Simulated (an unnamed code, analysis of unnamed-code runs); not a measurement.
**SiO2 (P3_121): Ga_Si, q = −1**

One charge state (−1) of a substitutional impurity in SiO2 (P3_121), run in a cell of 72 host atoms with 1 Si taken out and 1 Ga put in.

Main program and level: unnamed code; plane-wave PAW DFT, PBE; relaxation and single points of a defect supercell at fixed charge in a uniform background.

### 1. Set-up

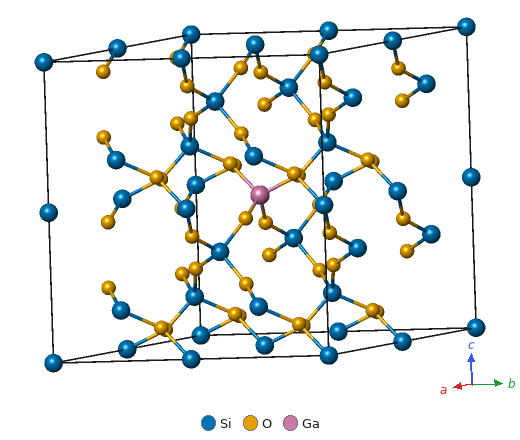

The starting structure, seen slightly off an axis (silicon blue, oxygen orange, gallium pink). Bonds to atoms that aren't drawn are left out. Some periodic images of atoms are drawn too.

The cell holds 72 atoms: 23 Si, 48 O and 1 Ga. Cell: a = 10.042 Å, b = 10.042 Å, c = 11.019 Å, α = 90.0°, β = 90.0°, γ = 120.0°. It derives from SiO2 (space group P3_121). Nearest the centre at fractional (0.262, 0.262, 0.500): Ga10 at 0.00 Å, O14 at 1.63 Å, O9 at 1.63 Å, O4 at 1.63 Å, O16 at 1.63 Å, Si12 at 3.12 Å, Si30 at 3.12 Å, Si2 at 3.12 Å. The cell carries charge −1.

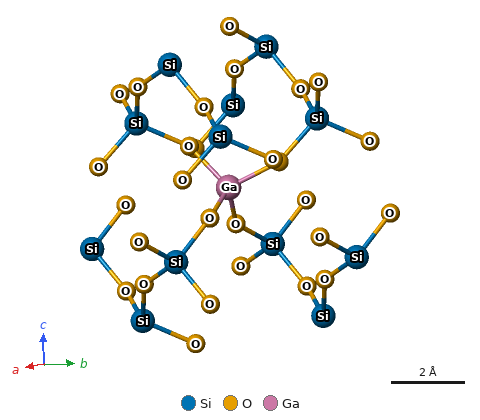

The atoms within 5 Å of the centre.

Structure file:

```xyz
72
Lattice="10.0416 0.0000 0.0000 -5.0208 8.6963 0.0000 0.0000 0.0000 11.0185" Properties=species:S:1:pos:R:3 pbc="T T T"
Si    1.3143    2.2764    0.0000
Si   -1.1961    2.0718    3.6728
Si    2.3923    0.0000    1.8364
O     0.2443    1.8021    4.3769
O     0.8276    3.6586    0.7041
O    -1.0719    3.2356    2.5405
O     1.4385    1.1126    1.1323
O     3.3380    0.6895    2.9687
O     2.7547    2.5461    4.8051
Ga    1.3143    2.2764    5.5093
Si   -1.1961    2.0718    9.1821
Si    2.3923    0.0000    7.3457
O     0.2443    1.8021    9.8862
O     0.8276    3.6586    6.2134
O    -1.0719    3.2356    8.0498
O     1.4385    1.1126    6.6416
O     3.3380    0.6895    8.4780
O     2.7547    2.5461   10.3144
Si   -1.1961    6.6245    0.0000
Si   -3.7065    6.4199    3.6728
Si   -0.1181    4.3481    1.8364
O    -2.2661    6.1502    4.3769
O    -1.6828    8.0068    0.7041
O    -3.5823    7.5837    2.5405
O    -1.0719    5.4607    1.1323
O     0.8276    5.0376    2.9687
O     0.2443    6.8942    4.8051
Si   -1.1961    6.6245    5.5093
Si   -3.7065    6.4199    9.1821
Si   -0.1181    4.3481    7.3457
O    -2.2661    6.1502    9.8862
O    -1.6828    8.0068    6.2134
O    -3.5823    7.5837    8.0498
O    -1.0719    5.4607    6.6416
O     0.8276    5.0376    8.4780
O     0.2443    6.8942   10.3144
Si    6.3351    2.2764    0.0000
Si    3.8247    2.0718    3.6728
Si    7.4131    0.0000    1.8364
O     5.2651    1.8021    4.3769
O     5.8484    3.6586    0.7041
O     3.9489    3.2356    2.5405
O     6.4593    1.1126    1.1323
O     8.3588    0.6895    2.9687
O     7.7755    2.5461    4.8051
Si    6.3351    2.2764    5.5093
Si    3.8247    2.0718    9.1821
Si    7.4131    0.0000    7.3457
O     5.2651    1.8021    9.8862
O     5.8484    3.6586    6.2134
O     3.9489    3.2356    8.0498
O     6.4593    1.1126    6.6416
O     8.3588    0.6895    8.4780
O     7.7755    2.5461   10.3144
Si    3.8247    6.6245    0.0000
Si    1.3143    6.4199    3.6728
Si    4.9027    4.3481    1.8364
O     2.7547    6.1502    4.3769
O     3.3380    8.0068    0.7041
O     1.4385    7.5837    2.5405
O     3.9489    5.4607    1.1323
O     5.8484    5.0376    2.9687
O     5.2651    6.8942    4.8051
Si    3.8247    6.6245    5.5093
Si    1.3143    6.4199    9.1821
Si    4.9027    4.3481    7.3457
O     2.7547    6.1502    9.8862
O     3.3380    8.0068    6.2134
O     1.4385    7.5837    8.0498
O     3.9489    5.4607    6.6416
O     5.8484    5.0376    8.4780
O     5.2651    6.8942   10.3144
```

The host's dielectric constants go in as inputs: (2.49, 2.49, 2.52) for the electrons alone, (4.64, 4.64, 4.86) with the ions, computed on the host (DFPT, PBEsol, on the r2SCAN cell), and a cell off the functional's own equilibrium shifts the ionic part.

The cell's shortest repeat is 10.0 Å.

### 2. Relaxation, PBE

Each atom starts 0.05 Å or so off its site in a random direction: a symmetric start keeps its symmetry, and would miss off-centre moves and Jahn–Teller distortions. Forces are taken at the zone centre alone. The cell holds 1 electron more than the neutral one, with a uniform background that keeps it neutral on the whole.

File qm1.relax_smeared/input.yaml:

```yaml
crystal:
  lattice:
    - [5.02080606, 0.0, 0.0]
    - [-2.51040303, 4.34814559, 0.0]
    - [0.0, 0.0, 5.50925012]
  atoms:
    - { symbol: Si, position: [0.52352922, 0.52352922, 0.0] }
    - { symbol: Si, position: [0.0, 0.47647078, 0.66666667] }
    - { symbol: Si, position: [0.47647078, 0.0, 0.33333333] }
    - { symbol: O, position: [0.2558748, 0.41444797, 0.79447018] }
    - { symbol: O, position: [0.58555203, 0.84142683, 0.12780351] }
    - { symbol: O, position: [0.15857317, 0.7441252, 0.46113685] }
    - { symbol: O, position: [0.41444797, 0.2558748, 0.20552982] }
    - { symbol: O, position: [0.7441252, 0.15857317, 0.53886315] }
    - { symbol: O, position: [0.84142683, 0.58555203, 0.87219649] }
  supercell: [2, 2, 2]
  defects: [{ substitution: { at: 9, symbol: Ga } }]
total_charge: -1
basis:
  ecutwfc: 420
  xc_grid: 2
hamiltonian:
  xc: pbe
  pseudopotentials: { kind: paw, paw: { folder: soft_1 } }
kpoints:
  mp_grid: { grid: [1, 1, 1] }
scf:
  occupations: { method: fermi_dirac, width: 0.01 }
  max_iter: 100
output:
  forces: true
  charged_corrections: { epsilon: [2.49, 2.49, 2.52], static_epsilon: [4.64, 4.64, 4.86] }
relax:
  f_tol: 0.01
  max_steps: 80
  random_displacement: { amplitude: 0.05, seed: 5024 }
checkpoint:
  write: "../qm1.relax_smeared.run"
  compress: false
  write_wavefunctions: true
  write_every: 100000
```

Command:

```bash
> dft run input.yaml --threads 4 --pin off --max-ram 11304MiB --backend cpu --events-out ev --progress --plain --runs-dir out
```

Numbers of over 12 decimals in the logs are rounded to 6 here.

What it wrote:

```text
[... repeated set-up lines and file paths are left out, and long positions are rounded to six places ...]
Engine: dft, aarch64-unknown-linux-gnu
Pseudopotentials: kind: paw
Pseudopotential: Si, paw, valence charge 4, recommended cutoff 420 eV (normal), soft_1/Si.paw
Pseudopotential: O, paw, valence charge 6, recommended cutoff 420 eV (normal), soft_1/O.paw
Pseudopotential: Ga, paw, valence charge 13, recommended cutoff 420 eV (normal), soft_1/Ga.paw
Functional definition: PBE
  parameter kappa = 0.804
  parameter beta = 0.066725
  exchange = pbe_x(kappa = kappa, mu = beta*pi^2/3)
  correlation = pbe_c(beta = beta)
Crystal: 72 atoms, lattice volume = 962.188 Å³
Basis set: ecut = 420 eV, 18793 PW (Γ), exchange–correlation on 144×144×150 points (8 copies of the dense FFT grid, shifted against one another)
Bands: 269, of which v1, the nominal top of the filled ones, is band 197 counted from 1 (196 counted from 0)
Symmetry: 1 space group operations
k-points: 1
Non-local potential: Si, projectors of the file, l = 0: 2, l = 1: 2, l = 2: 1
Non-local potential: O, projectors of the file, l = 0: 2, l = 1: 2, l = 2: 1
Non-local potential: Ga, projectors of the file, l = 0: 2, l = 1: 2, l = 2: 3, l = 3: 1
PAW form: soft (Blöchl's): semilocal exchange-correlation on the pseudo side does not see the compensation charge
PAW one-centre angular grid: Si, 110 points (default); XC on 64 Gauss nodes
PAW one-centre angular grid: O, 110 points (default); XC on 64 Gauss nodes
PAW one-centre angular grid: Ga, 590 points (default); XC on 64 Gauss nodes
Initial density: superposition of atomic densities (chi_scale 0.1, normalization cell, long waves kept (reshape's long-wave potential 0.37 eV rms))
Initial wavefunctions: pseudopotential atomic-orbital guess
Functional: x = pbe(κ = 0.804, μ = 0.219515), c = pbe(β = 0.066725)
SCF iter   1: F=—  HF=-45752.478846 eV  |F-HF|=—  |Δ(HF+E_count)|=         —  Δρ=1.26e-1  dr2=1.43e2  ethr=3.10e-3  ⟨swp⟩=7.0  Hψ=1202  notcnv=0  defer=28
preconditioner: auto → Resta (q_TF=auto, 2.351 Å⁻¹)  ε∞=2.7  [insulator: Δε(μ)=6.610 eV  Ē_g=18.031 eV  σ=0.010 eV  W_gap=1.00  n_scr=212 (ndim 8)  ℏωp=23.8 eV  f_vac=0.017  D(μ)=0.00/eV (n_scr^D=0)  ε∞_Penn≈2.7]
SCF iter   2: F=—  HF=-45713.135078 eV  |F-HF|=—  |Δ(HF+E_count)|=    3.93e1  Δρ=4.31e-2  dr2=9.35e0  ethr=3.10e-3  ⟨swp⟩=4.0  Hψ=668  notcnv=0  defer=66
SCF iter   3: F=—  HF=-45711.928667 eV  |F-HF|=—  |Δ(HF+E_count)|=    1.21e0  Δρ=2.05e-2  dr2=2.82e0  ethr=2.37e-3  ⟨swp⟩=2.0  Hψ=316  notcnv=0  defer=66
SCF iter   4: F=—  HF=-45711.769142 eV  |F-HF|=—  |Δ(HF+E_count)|=   1.60e-1  Δρ=2.63e-3  dr2=5.85e-2  ethr=7.16e-4  ⟨swp⟩=4.0  Hψ=367  notcnv=0  defer=66
SCF iter   5: F=—  HF=-45711.809326 eV  |F-HF|=—  |Δ(HF+E_count)|=   4.02e-2  Δρ=2.31e-3  dr2=3.73e-2  ethr=1.48e-5  ⟨swp⟩=3.0  Hψ=519  notcnv=0  defer=66
SCF iter   6: F=—  HF=-45711.805667 eV  |F-HF|=—  |Δ(HF+E_count)|=   3.66e-3  Δρ=3.25e-4  dr2=8.33e-4  ethr=9.46e-6  ⟨swp⟩=3.0  Hψ=383  notcnv=0  defer=66
SCF iter   7: F=—  HF=-45711.806138 eV  |F-HF|=—  |Δ(HF+E_count)|=   4.71e-4  Δρ=1.29e-4  dr2=1.17e-4  ethr=2.11e-7  ⟨swp⟩=2.0  Hψ=395  notcnv=0  defer=66
SCF iter   8: F=—  HF=-45711.806279 eV  |F-HF|=—  |Δ(HF+E_count)|=   1.41e-4  Δρ=9.56e-5  dr2=6.17e-5  ethr=2.97e-8  ⟨swp⟩=2.0  Hψ=400  notcnv=0  defer=66
SCF iter   9: F=-45711.806275 eV  HF=-45711.806274 eV  |F-HF|=1.08e-6  |Δ(HF+E_count)|=   4.75e-6  Δρ=1.17e-5  dr2=9.51e-7  ethr=6.35e-10  ⟨swp⟩=4.0  Hψ=1136  notcnv=0
SCF 1 converged in 9 iterations: F = -45711.806275 eV  dr2 = 9.51e-7
  greatest PAW one-centre occupation: 0.997 electrons in one spin orbital (limit 2), on the Ga atom at site 9 (counted from 0), in its partial waves of l = 2
relax step   1: F+E_penalty+E_count = -45711.80627494 eV  Δ(F+E_penalty+E_count) = +0.000e0 eV  max|allowed force component| = 1.064e1 eV/Å  Δτ_max = 0.0000 Å  (9 SCF iters, dr2 threshold 2.50e-6 eV, accepted)
[... the SCF cycles and remarks between the steps are left out from here to the last step ...]
relax step   2: F+E_penalty+E_count = -45715.21745239 eV  Δ(F+E_penalty+E_count) = -3.411e0 eV  max|allowed force component| = 4.487e0 eV/Å  Δτ_max = 0.1143 Å  (6 SCF iters, dr2 threshold 1.00e-4 eV, accepted)
relax step   3: F+E_penalty+E_count = -45717.08563377 eV  Δ(F+E_penalty+E_count) = -1.868e0 eV  max|allowed force component| = 9.224e-1 eV/Å  Δτ_max = 0.2000 Å  (6 SCF iters, dr2 threshold 1.00e-4 eV, accepted)
relax step   4: F+E_penalty+E_count = -45717.24142910 eV  Δ(F+E_penalty+E_count) = -1.558e-1 eV  max|allowed force component| = 2.773e-1 eV/Å  Δτ_max = 0.1554 Å  (6 SCF iters, dr2 threshold 5.32e-5 eV, accepted)
relax step   5: F+E_penalty+E_count = -45717.25852731 eV  Δ(F+E_penalty+E_count) = -1.710e-2 eV  max|allowed force component| = 6.797e-2 eV/Å  Δτ_max = 0.0437 Å  (7 SCF iters, dr2 threshold 4.81e-6 eV, accepted)
relax step   6: F+E_penalty+E_count = -45717.26014900 eV  Δ(F+E_penalty+E_count) = -1.622e-3 eV  max|allowed force component| = 1.271e-2 eV/Å  Δτ_max = 0.0155 Å  (7 SCF iters, dr2 threshold 2.89e-7 eV, accepted)
SCF iter   1: F=—  HF=-45717.261332 eV  |F-HF|=—  |Δ(HF+E_count)|=         —  Δρ=3.98e-4  dr2=9.31e-4  ethr=3.11e-6  ⟨swp⟩=5.0  Hψ=645  notcnv=0  defer=66
SCF iter   2: F=—  HF=-45717.261104 eV  |F-HF|=—  |Δ(HF+E_count)|=   2.29e-4  Δρ=2.14e-4  dr2=2.83e-4  ethr=2.36e-7  ⟨swp⟩=2.0  Hψ=413  notcnv=0  defer=66
SCF iter   3: F=—  HF=-45717.261068 eV  |F-HF|=—  |Δ(HF+E_count)|=   3.56e-5  Δρ=7.12e-5  dr2=3.15e-5  ethr=7.18e-8  ⟨swp⟩=2.0  Hψ=376  notcnv=0  defer=66
SCF iter   4: F=—  HF=-45717.260278 eV  |F-HF|=—  |Δ(HF+E_count)|=   7.90e-4  Δρ=2.11e-5  dr2=1.95e-6  ethr=8.00e-9  ⟨swp⟩=2.0  Hψ=378  notcnv=0  defer=66
SCF iter   5: F=—  HF=-45717.260279 eV  |F-HF|=—  |Δ(HF+E_count)|=   7.06e-7  Δρ=6.28e-6  dr2=3.30e-7  ethr=4.94e-10  ⟨swp⟩=2.0  Hψ=376  notcnv=0  defer=66
SCF iter   6: F=-45717.260279 eV  HF=-45717.260279 eV  |F-HF|=1.85e-8  |Δ(HF+E_count)|=   3.69e-8  Δρ=2.44e-6  dr2=4.56e-8  ethr=2.54e-11  ⟨swp⟩=5.0  Hψ=945  notcnv=0
SCF 7 converged in 6 iterations: F = -45717.260279 eV  dr2 = 4.56e-8
relax step   7: F+E_penalty+E_count = -45717.26027899 eV  Δ(F+E_penalty+E_count) = -1.300e-4 eV  max|allowed force component| = 3.213e-3 eV/Å  Δτ_max = 0.0055 Å  (6 SCF iters, accepted)
NSCF: frozen V_eff on 1 k-points
the band table was solved once a step of the walk had ended and its energy, with any forces and stress, was formed, with the checks that follow a solve (1315 applications of the Hamiltonian). They found nothing against the state; [...]
SCF converged after 6 iterations
Free energy (F): -45717.260279 eV
Harris-Foulkes:  -45717.260279 eV  (|F-HF|=1.85e-8)
Internal energy: -45717.260279 eV  (E = F + TS)
E sigma→0 (E₀):  -45717.260279 eV
Fermi energy:    5.080441 eV
--- Per-component energies (eV) ---
  E_band       = -1878.755927
  E_kinetic    = 9380.203627
  E_local      = -26208.209048  (includes V_loc(G=0)·N_el)
  E_nonlocal   = 2928.237272
  E_hartree    = 10105.180791
  E_xc         = -4828.447162
  E_vxc        = -5580.167114  (∫ρ·V_xc dr)
  E_paw        = -21632.097347  (= ΣΔE_a)
  E_vpaw       = -2609.219240  (= ΣTr[D̂ρ^β])
  E_aug_tail   = 0.039694  (compensation charges beyond the density's cutoff)
  E_ewald      = -15462.168106
  E_smearing   = -0.000000  (= −TS)
  E_closure    = -0.000000  (closes the sum)
  E_deformation_potential = -11.245401  (in the stress; not in F)
  Σ components = -45717.260279   (vs F -45717.260279, Δ=0.00e0)
--- Forces (eV/Å), atoms counted from 1 ---
  atom   1  Si    -0.00025496     0.00033757     0.00064597
  atom   2  Si    -0.00053050    -0.00062957    -0.00062087
  [... 1 atom left out ...]
  atom   4  O     -0.00031323    -0.00027074    -0.00048133
  [... 3 atoms left out ...]
  atom   8  O     -0.00018931    -0.00003536    -0.00068172
  atom   9  O      0.00037833    -0.00055834     0.00052188
  atom  10  Ga    -0.00174530    -0.00238671     0.00003081
  [... 1 atom left out ...]
  atom  12  Si    -0.00016483    -0.00033067    -0.00020424
  [... 1 atom left out ...]
  atom  14  O     -0.00013693    -0.00009788     0.00018337
  [... 1 atom left out ...]
  atom  16  O     -0.00023353    -0.00103924     0.00065581
  [... 13 atoms left out ...]
  atom  30  Si    -0.00082407     0.00321198    -0.00000015
  [... 7 atoms left out ...]
  atom  38  Si     0.00289581     0.00111516    -0.00063170
  [... 34 atoms left out ...]
  max |Σ_I F_I| component: 5.58e-5 eV/Å
--- Charged-cell corrections in eV (Makov–Payne, q = -1.000 e, ε = [4.640, 4.640, 4.860]) ---
  F (periodic)     = -45717.260279  (uncorrected; the corrections below are reported, never added to it)
  E_corr1          = +0.439665  (monopole, q²α_M/2ε̄L, of the cell on which ε is isotropic)
  F Makov-Payne    = -45716.820614  (F + E_corr1; no measured alignment; for a localised charge, not one spread in a band: unchecked)
  no potential alignment in this run, which stands beside a crystal: run the host's input off dft write-host-input, and read the two finished runs by dft place-levels (neither reads a slab, a wire or a sheet, whose cell leaves a vacuum)
--- Band table (eV) ---
  k-point 0: bands = ["-17.2516", "-16.8656", "-16.8461", "-16.8428", [... 261 left out ...] "13.5623", "13.6178", "13.6438", "13.6890"]
--- Relaxed structure (7 steps of the walk, 7 accepted, 0 SCFs on fresh bases) ---
  F+E_penalty+E_count = -45717.26027899 eV   max|allowed force component| = 3.213e-3 eV/Å
  atoms:
    - { symbol: Si, position: [0.265301, 0.265255, -0.000539] }
    - { symbol: Si, position: [0.004497, 0.234495, 0.328966] }
    [... 1 atom left out ...]
    - { symbol: O, position: [0.133906, 0.198677, 0.374226] }
    [... 3 atoms left out ...]
    - { symbol: O, position: [0.377458, 0.080983, 0.270265] }
    - { symbol: O, position: [0.455637, 0.299892, 0.445125] }
    - { symbol: Ga, position: [0.271969, 0.271985, 0.499448] }
    [... 1 atom left out ...]
    - { symbol: Si, position: [0.234600, 0.004586, 0.669996] }
    [... 1 atom left out ...]
    - { symbol: O, position: [0.299760, 0.455654, 0.553668] }
    [... 1 atom left out ...]
    - { symbol: O, position: [0.198882, 0.134079, 0.624778] }
    [... 13 atoms left out ...]
    - { symbol: Si, position: [0.238697, 0.512021, 0.664388] }
    [... 7 atoms left out ...]
    - { symbol: Si, position: [0.511983, 0.238671, 0.334498] }
    [... 34 atoms left out ...]
```

Elapsed: 44 s, on 4 threads of Arm Neoverse V1, shared host; peak memory 1.1 GiB.

The steps of the relaxation:

```
step  energy less that of the first step (eV)  largest force component (eV/Å)
   1                                   0.0000                         10.6379
   2                                  -3.4112                          4.4869
   3                                  -5.2794                          0.9224
   4                                  -5.4352                          0.2773
   5                                  -5.4523                          0.0680
   6                                  -5.4539                          0.0127
   7                                  -5.4540                          0.0032
```

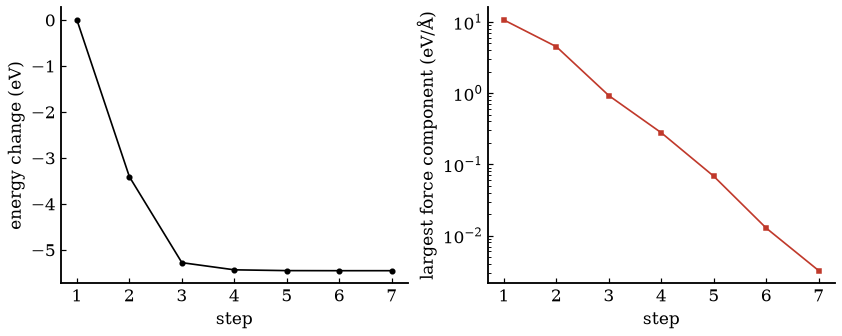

Energy and largest force along the relaxation.

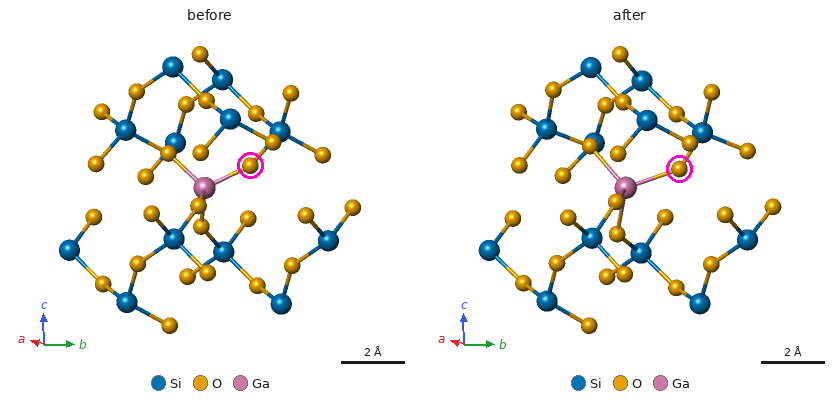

Before and after: the atoms that start within 5 Å of the centre. O14, which moves most, is ringed if it is among them.

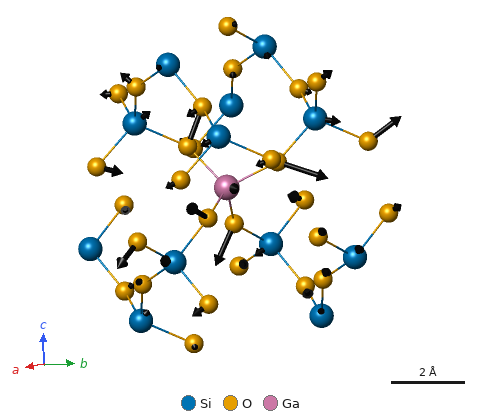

Displacements in the relaxation from the typed sites near the centre, exaggerated, the mean shift taken out; the longest in the cell stands for 0.34 Å.

The atoms that moved most (Å, from the sites as typed, ahead of the random displacement, the mean shift of all atoms taken out):

```
atom      dx      dy      dz  length
 O14  -0.108   0.299  -0.107   0.335
  O9   0.312   0.057   0.105   0.334
 O16  -0.117   0.048   0.248   0.279
  O4   0.100  -0.079  -0.248   0.279
 O34  -0.119   0.160   0.140   0.244
 O40   0.198  -0.023  -0.140   0.243
 O32  -0.085   0.109  -0.040   0.144
 O45   0.136  -0.019   0.040   0.143
```

The largest force component ends at 0.0032 eV/Å, within the tolerance of 0.01 eV/Å. The energy fell by 5.45 eV, counted from the randomly displaced start.

Neighbours of Ga10 at the end:

```
atom  distance (Å)
  O9         1.822
 O14         1.823
 O16         1.829
  O4         1.830
 Si2         3.142
Si12         3.142
Si30         3.167
Si38         3.167
```

[end of part 1 of 2]

[Logs are printed without paths, hosts, clocks, repeated set-up lines and the standing remarks that a program may print on its own settings, such as how far it seeks lower states.]

[Hosts, paths, dates, database ids (printed as entryN), source tags and the programs' standing remarks are cut or masked in the printed files.]

[A defect's name tells the site on which it was built; relaxed atoms can leave that site.]

[For some hosts the program warned that the k-mesh of the response run may be too coarse for force constants and the static dielectric constant; such warnings are not shown here.]
